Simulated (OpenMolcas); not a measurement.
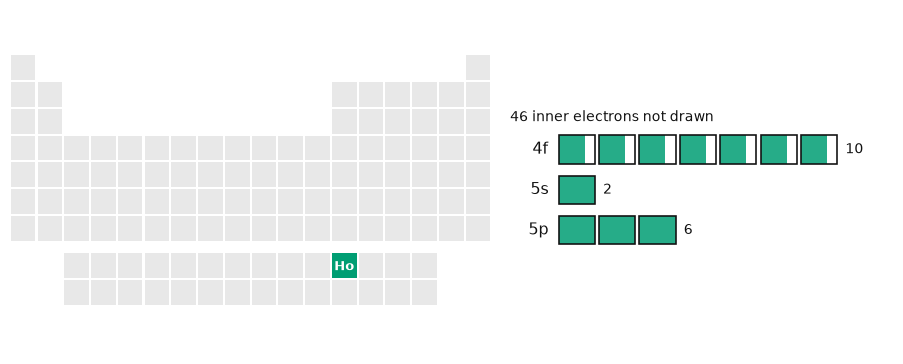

Left, the place of holmium in the periodic table; right, the outer shells of the leading configuration of the lowest level: a box for each of the 2l + 1 orbitals, shaded by the share of the shell that is filled, with the electron count at the right.

Multiconfigurational calculation for Ho³⁺ (part 1 of 2)

System: Ho³⁺, among 6 point charges of −0.5 e at 2.63 Å, tetragonal octahedron (D4h), axial distortion 0.94, whose field is part of the energies.
Method: state-averaged CASSCF, active space 10 electrons in the shell 4f, basis ANO-RCC-VDZP, DKH2 scalar Hamiltonian, spin-orbit coupling by RASSI with atomic mean-field integrals (OpenMolcas).

## The input
```
&GATEWAY
Coord
1

Ho 0.0 0.0 0.0
Basis=ANO-RCC-VDZP
Group=XYZ
NoMove
AngMom=0.0 0.0 0.0
AMFI
XField
3 Angstrom 0
2.630000 0.000000 0.000000 -0.500000
0.000000 2.630000 0.000000 -0.500000
0.000000 0.000000 2.472200 -0.500000
&SEWARD
&RASSCF
FileOrb=start.orb
Symmetry=1
Spin=5
nActEl=10 0 0
Inactive=15 12
Ras2=0 7
CIRoot=35 35 1
SDav=35
CIMx=300
Iter=120 100
PrWF=0.3
OrbListing=Nothing
MaxOrb=0
>>> COPY $Project.JobIph JOB001
&RASSCF
FileOrb=start.orb
Symmetry=1
Spin=3
nActEl=10 0 0
Inactive=15 12
Ras2=0 7
CIRoot=162 162 1
SDav=210
CIMx=300
Iter=120 100
PrWF=0.3
OrbListing=Nothing
MaxOrb=0
CIOnly
>>> COPY $Project.JobIph JOB002
&RASSCF
FileOrb=start.orb
Symmetry=1
Spin=1
nActEl=10 0 0
Inactive=15 12
Ras2=0 7
CIRoot=162 162 1
SDav=196
CIMx=300
Iter=120 100
PrWF=0.3
OrbListing=Nothing
MaxOrb=0
CIOnly
>>> COPY $Project.JobIph JOB003
&RASSI
NrOfJobIphs=3 30 106 31
1 2 3 4 5 6 7 8 9 10 11 12 13 14 15 16 17 18 19 20 21 22 23 24 25 26 27
28 29 30
1 2 3 4 5 6 7 8 9 10 11 12 13 14 15 16 17 18 19 20 21 22 23 24 25 26 27
28 29 30 31 32 33 34 35 36 37 38 39 40 41 42 43 44 45 46 47 48 49 50 51
52 53 54 55 56 57 58 59 60 61 62 63 64 65 66 67 68 69 70 71 72 73 74 75
76 77 78 79 80 81 82 83 84 85 86 87 88 89 90 91 92 93 94 95 96 97 98 99
100 101 102 103 104 105 106
1 2 3 4 5 6 7 8 9 10 11 12 13 14 15 16 17 18 19 20 21 22 23 24 25 26 27
28 29 30 31
IphNames
JOB001
JOB002
JOB003
EJob
SpinOrbit
DIPRint=1.0
SOCoupling=1000.0
Subsets=2
Property=9
'ANGMOM' 1 'ANGMOM' 2 'ANGMOM' 3 'MLTPL  1' 1 'MLTPL  1' 2 'MLTPL  1' 3
'AMFI' 1 'AMFI' 2 'AMFI' 3
SOProperty=3
'ANGMOM' 1 'ANGMOM' 2 'ANGMOM' 3
```

The file start.orb holds starting orbitals from an earlier step. A driver script formed the levels outside the program, from RASSI's spin-orbit matrix and the active-space energies, averaged over the components of each term or state.

Hardware: 1 CPU thread, shared host.

## The program's output (extracts)
```
--- SEWARD ---
Basis set label: HO.ANO-RCC...7S6P4D2F1G.

      Electronic valence basis set:
      ------------------
      Associated Effective Charge  67.000000 au
      Associated Actual Charge     67.000000 au
      Nuclear Model: Point charge

      Shell  nPrim  nBasis  Cartesian Spherical Contaminant
         s      25       7        X
         p      22       6        X
         d      15       4                 X
         f      11       2                 X
         g       4       1                 X
                  Relativistic Douglas-Kroll-Hess integrals:
                    - DKH order of Hamiltonian: 2
                    - DKH order of Properties : 0
                  Atomic mean-field integrals
--- RASSCF ---
Wave function specifications:
      -----------------------------

      Number of closed shell electrons          54
      Number of electrons in active shells      10
      Max number of holes in RAS1 space          0
      Max nr of electrons in RAS3 space          0
      Number of inactive orbitals               27
      Number of active orbitals                  7
      Number of secondary orbitals              34
      Spin quantum number                      2.0
      State symmetry                             1
Orbital specifications:
      -----------------------

      Symmetry species                           1   2
                                                ag  au
      Frozen orbitals                            0   0
      Inactive orbitals                         15  12
      Active orbitals                            0   7
      RAS1 orbitals                              0   0
      RAS2 orbitals                              0   7
      RAS3 orbitals                              0   0
      Secondary orbitals                        21  13
      Deleted orbitals                           0   0
      Number of basis functions                 36  32
      Number of CSFs                            35
      Number of root(s) required                35
      Iter CI   SX   CI       RASSCF       Energy    max ROT     max BLB   max BLB  Level Ln srch  Step   QN
          iter iter root      energy       change     param      element    value   shift minimum  type update
 Nr of preliminary CI iterations:   1
      Total energies have been shifted. Add               -12000.00 au
        1   1    7    0  -605.18843529    0.00E+00  -6.72E-02   16  29 2  3.16E-01*  0.00   0.00    SX    NO
        2   1    8    0  -605.23069043   -4.23E-02*  7.23E-02   14  27 2 -3.02E-01*  0.00   0.00    SX    NO
        3   1    7    0  -605.22078925    9.90E-03*  7.08E-02   16  29 2  3.27E-01*  0.00   0.00    SX    NO
        4   1    8    0  -605.23089438   -1.01E-02* -7.13E-02   14  27 2 -2.98E-01*  0.00   0.00    SX    NO
        5   1    7    0  -605.21986263    1.10E-02* -2.22E-02   14  27 2  3.30E-01*  0.00   0.49    LS   YES
        6   1    7    0  -605.31501251   -9.51E-02* -2.55E-02   14  27 2  1.27E-01*  0.00   1.64    SX   YES
        7   1    7    0  -605.32149343   -6.48E-03* -2.08E-02   14  27 2 -9.66E-02*  0.00   0.56    SX   YES
        8   1    7    0  -605.32391068   -2.42E-03* -1.84E-02   14  27 2  8.63E-02*  0.00   0.53    SX   YES
        9   1    7    0  -605.32565638   -1.75E-03* -1.66E-02   14  27 2 -7.49E-02*  0.00   0.53    SX   YES
       10   1    7    0  -605.32649411   -8.38E-04* -1.54E-02   14  27 2  7.05E-02*  0.00   0.52    SX   YES
        ...
       26   1    7    0  -605.32940043    6.05E-06*  7.59E-03   14  27 2  4.71E-02*  0.00   0.50    SX   YES
       27   1    7    0  -605.33135026   -1.95E-03* -2.23E-03   14  27 2 -1.96E-02*  0.00   0.70    QN   YES
       28   1    4    0  -605.33176299   -4.13E-04* -1.10E-05   11  24 2  7.25E-05   0.00   1.00    QN   YES
       29   1    4    0  -605.33176300   -4.53E-09  -1.37E-06   11  24 2  6.93E-06   0.00   1.12    QN   YES
      Convergence after 29 iterations
       30   1    4    0  -605.33176300   -8.55E-11  -1.37E-06   13  26 2  1.91E-07   0.00   1.12    QN   YES
      Natural orbitals and occupation numbers for root  1
      sym 2:   1.488667   1.511268   1.492527   1.000065   1.492527   1.507473   1.507473
      Natural orbitals and occupation numbers for root  2
      sym 2:   1.494182   1.505800   1.495423   1.000017   1.495423   1.504577   1.504577
      Natural orbitals and occupation numbers for root  3
      sym 2:   1.240612   1.759388   1.240510   1.239697   1.759388   1.519792   1.240612
::    RASSCF root number  1 Total energy: -12605.41298941
::    RASSCF root number  2 Total energy: -12605.41298938
::    RASSCF root number  3 Total energy: -12605.41278431
::    RASSCF root number  4 Total energy: -12605.41277455
::    RASSCF root number  5 Total energy: -12605.41277455
::    RASSCF root number  6 Total energy: -12605.41276288
::    RASSCF root number  7 Total energy: -12605.41270569
::    RASSCF root number  8 Total energy: -12605.41270569
::    RASSCF root number  9 Total energy: -12605.41265562
::    RASSCF root number 10 Total energy: -12605.41262313
::    RASSCF root number 11 Total energy: -12605.41262249
::    RASSCF root number 12 Total energy: -12605.41262249
::    RASSCF root number 13 Total energy: -12605.41261599
::    RASSCF root number 14 Total energy: -12605.33202307
::    RASSCF root number 15 Total energy: -12605.33189535
::    RASSCF root number 16 Total energy: -12605.33189535
::    RASSCF root number 17 Total energy: -12605.33176556
::    RASSCF root number 18 Total energy: -12605.33171086
::    RASSCF root number 19 Total energy: -12605.33161827
::    RASSCF root number 20 Total energy: -12605.33161827
::    RASSCF root number 21 Total energy: -12605.33159373
::    RASSCF root number 22 Total energy: -12605.28575776
::    RASSCF root number 23 Total energy: -12605.28574014
::    RASSCF root number 24 Total energy: -12605.28574014
::    RASSCF root number 25 Total energy: -12605.28550773
::    RASSCF root number 26 Total energy: -12605.28543676
::    RASSCF root number 27 Total energy: -12605.28536270
::    RASSCF root number 28 Total energy: -12605.28536270
::    RASSCF root number 29 Total energy: -12605.28531793
::    RASSCF root number 30 Total energy: -12605.28517304
--- RASSCF ---
Wave function specifications:
      -----------------------------

      Number of closed shell electrons          54
      Number of electrons in active shells      10
      Max number of holes in RAS1 space          0
      Max nr of electrons in RAS3 space          0
      Number of inactive orbitals               27
      Number of active orbitals                  7
      Number of secondary orbitals              34
      Spin quantum number                      1.0
      State symmetry                             1
Orbital specifications:
      -----------------------

      Symmetry species                           1   2
                                                ag  au
      Frozen orbitals                            0   0
      Inactive orbitals                         15  12
      Active orbitals                            0   7
      RAS1 orbitals                              0   0
      RAS2 orbitals                              0   7
      RAS3 orbitals                              0   0
      Secondary orbitals                        21  13
      Deleted orbitals                           0   0
      Number of basis functions                 36  32
      Number of CSFs                           210
      Number of root(s) required               162
      Iter CI   SX   CI       RASSCF       Energy    max ROT     max BLB   max BLB  Level Ln srch  Step   QN
          iter iter root      energy       change     param      element    value   shift minimum  type update
 Nr of preliminary CI iterations:   1
        1   1    0    0-12605.22173044    0.00E+00   0.00E+00   19  32 2 -9.62E-03*  0.00   0.00    SX    NO
      Natural orbitals and occupation numbers for root  1
      sym 2:   1.446408   1.437272   1.401303   1.432398   1.401303   1.434909   1.446408
      Natural orbitals and occupation numbers for root  2
      sym 2:   1.443808   1.408051   1.420146   1.436088   1.399952   1.442021   1.449935
      Natural orbitals and occupation numbers for root  3
      sym 2:   1.449935   1.442021   1.420146   1.399952   1.408051   1.436088   1.443808
::    RASSCF root number  1 Total energy: -12605.31632076
::    RASSCF root number  2 Total energy: -12605.31632047
::    RASSCF root number  3 Total energy: -12605.31632047
::    RASSCF root number  4 Total energy: -12605.31632013
::    RASSCF root number  5 Total energy: -12605.31629642
::    RASSCF root number  6 Total energy: -12605.31629238
::    RASSCF root number  7 Total energy: -12605.31629238
::    RASSCF root number  8 Total energy: -12605.31628345
::    RASSCF root number  9 Total energy: -12605.31628225
::    RASSCF root number 10 Total energy: -12605.31628225
::    RASSCF root number 11 Total energy: -12605.31627996
::    RASSCF root number 12 Total energy: -12605.31626919
::    RASSCF root number 13 Total energy: -12605.31626919
::    RASSCF root number 14 Total energy: -12605.31626362
::    RASSCF root number 15 Total energy: -12605.31626360
::    RASSCF root number 16 Total energy: -12605.28962945
::    RASSCF root number 17 Total energy: -12605.28962945
::    RASSCF root number 18 Total energy: -12605.28942782
::    RASSCF root number 19 Total energy: -12605.28939711
::    RASSCF root number 20 Total energy: -12605.28939711
::    RASSCF root number 21 Total energy: -12605.28939207
::    RASSCF root number 22 Total energy: -12605.28936678
::    RASSCF root number 23 Total energy: -12605.28931384
::    RASSCF root number 24 Total energy: -12605.28926771
::    RASSCF root number 25 Total energy: -12605.28926771
::    RASSCF root number 26 Total energy: -12605.28926271
::    RASSCF root number 27 Total energy: -12605.27927789
::    RASSCF root number 28 Total energy: -12605.27927687
::    RASSCF root number 29 Total energy: -12605.27919412
::    RASSCF root number 30 Total energy: -12605.27919264
--- RASSCF ---
Wave function specifications:
      -----------------------------

      Number of closed shell electrons          54
      Number of electrons in active shells      10
      Max number of holes in RAS1 space          0
      Max nr of electrons in RAS3 space          0
      Number of inactive orbitals               27
      Number of active orbitals                  7
      Number of secondary orbitals              34
      Spin quantum number                      0.0
      State symmetry                             1
Orbital specifications:
      -----------------------

      Symmetry species                           1   2
                                                ag  au
      Frozen orbitals                            0   0
      Inactive orbitals                         15  12
      Active orbitals                            0   7
      RAS1 orbitals                              0   0
      RAS2 orbitals                              0   7
      RAS3 orbitals                              0   0
      Secondary orbitals                        21  13
      Deleted orbitals                           0   0
      Number of basis functions                 36  32
      Number of CSFs                           196
      Number of root(s) required               162
      Iter CI   SX   CI       RASSCF       Energy    max ROT     max BLB   max BLB  Level Ln srch  Step   QN
          iter iter root      energy       change     param      element    value   shift minimum  type update
 Nr of preliminary CI iterations:   1
        1   1    0    0-12605.14013035    0.00E+00   0.00E+00   19  32 2 -1.70E-02*  0.00   0.00    SX    NO
      Natural orbitals and occupation numbers for root  1
      sym 2:   1.588933   1.309927   1.517771   1.092406   1.588933   1.384258   1.517771
      Natural orbitals and occupation numbers for root  2
      sym 2:   1.851216   1.451272   1.281660   1.207870   1.231224   1.491802   1.484955
      Natural orbitals and occupation numbers for root  3
      sym 2:   1.851216   1.491802   1.484955   1.207870   1.231224   1.281660   1.451272
::    RASSCF root number  1 Total energy: -12605.25743870
::    RASSCF root number  2 Total energy: -12605.25743720
::    RASSCF root number  3 Total energy: -12605.25743720
::    RASSCF root number  4 Total energy: -12605.25743559
::    RASSCF root number  5 Total energy: -12605.25737883
::    RASSCF root number  6 Total energy: -12605.25737135
::    RASSCF root number  7 Total energy: -12605.25737135
::    RASSCF root number  8 Total energy: -12605.25735599
::    RASSCF root number  9 Total energy: -12605.25734907
::    RASSCF root number 10 Total energy: -12605.25732688
::    RASSCF root number 11 Total energy: -12605.25732688
::    RASSCF root number 12 Total energy: -12605.25728824
::    RASSCF root number 13 Total energy: -12605.25728816
::    RASSCF root number 14 Total energy: -12605.25721414
::    RASSCF root number 15 Total energy: -12605.25721414
::    RASSCF root number 16 Total energy: -12605.25706300
::    RASSCF root number 17 Total energy: -12605.25706300
::    RASSCF root number 18 Total energy: -12605.23982029
::    RASSCF root number 19 Total energy: -12605.23980147
::    RASSCF root number 20 Total energy: -12605.23980147
::    RASSCF root number 21 Total energy: -12605.23963067
::    RASSCF root number 22 Total energy: -12605.23956117
::    RASSCF root number 23 Total energy: -12605.22654907
::    RASSCF root number 24 Total energy: -12605.22651512
::    RASSCF root number 25 Total energy: -12605.22621145
::    RASSCF root number 26 Total energy: -12605.22621145
::    RASSCF root number 27 Total energy: -12605.22618750
::    RASSCF root number 28 Total energy: -12605.22612417
::    RASSCF root number 29 Total energy: -12605.22596624
::    RASSCF root number 30 Total energy: -12605.22596624
```

(Continued in part 2.) Outcome of the run: converged.

Time and hardware: the OpenMolcas run behind this needed 1.9 min (wall time) on one thread (processor not recorded).
